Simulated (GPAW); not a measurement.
A computed O K-edge spectrum of one site in a crystal of Fe, H and O, with its zero at a photon energy of about 525.8 eV (LDA puts this hole about 4 eV below PBE, itself good to a few eV). Method: GPAW, LDA + U, full core hole (charged cell) in a small cell, dipole transitions, broadening that rises with energy.

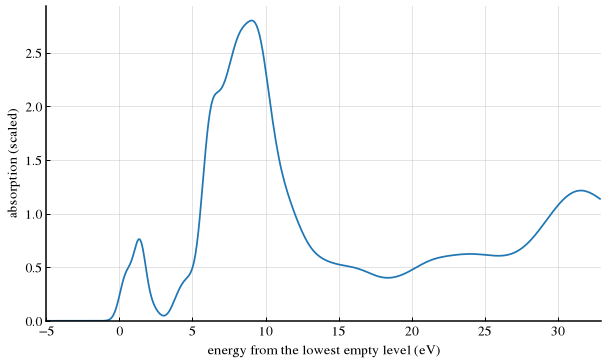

Energy from the lowest empty level; intensity scaled to a mean of 1 over the first 20 eV.

**Question.** What surroundings does the absorber have?

A K edge sees empty p states; the first features are O p mixed into the empty d states of the Fe neighbours, and the broad ones above probably into the cations' higher empty bands. It is atom 3 of FeHO2 (P2_1), with 1 H at 1.00 Å, 1 H at 1.62 Å and 2 Fe at 2.01 Å (distorted tetrahedral, site symmetry 1). Its main maxima below 24 eV lie at 1.3 eV (0.76) and 9.1 eV (2.80). A near-edge spectrum doesn't fix the structure by itself; it is matched against candidates. The hole lies in one spin channel, while the script sums the empty states of both and takes the lower zero; where the two channels are split, this blurs and shifts the curve. The crystal has 2 inequivalent O sites and not all are shown here, while a measurement adds them all. The spins start antiferromagnetically in a simple order, which needn't be the measured one; gap and edge can depend on it. The holes are only 5.0 Å apart, so the shape is probably not converged with cell size; no larger cell was run here. The mesh is coarse (0.44 Å⁻¹ between points), so small maxima may be mesh ripples. The structure is a computed Materials Project entry and may be a hypothetical form.

What the underlying runs cost (GPAW, LDA+U, spin-polarised, FeHO2, cutoff 500 eV), all on 4 MPI ranks of Intel Xeon Platinum 8375C at 2.90GHz (Ice Lake), shared host:

| run | atoms | k-mesh | spectrum's k-mesh | empty bands | core hole | wall time |
| --- | --- | --- | --- | --- | --- | --- |
| SCF | 8 | 6×4×3 | – | – | – | 34 s |
| core-level spectrum | 16 | 3×3×2 | 3×3×3 | 111 | FCH | 2.2 min |

[Hosts, paths, dates, database ids (printed as entryN), source tags and the programs' standing remarks are cut or masked in the printed files.]

[Lists of maxima count a maximum above −3 eV only where it reaches 4 % of the highest in the window and stands out from its surroundings by 2 % of it (1.5 % where it reaches 55 %); shoulders and weaker maxima are passed over, and of the rest the first, up to two pre-edge ones and the few strongest are named.]
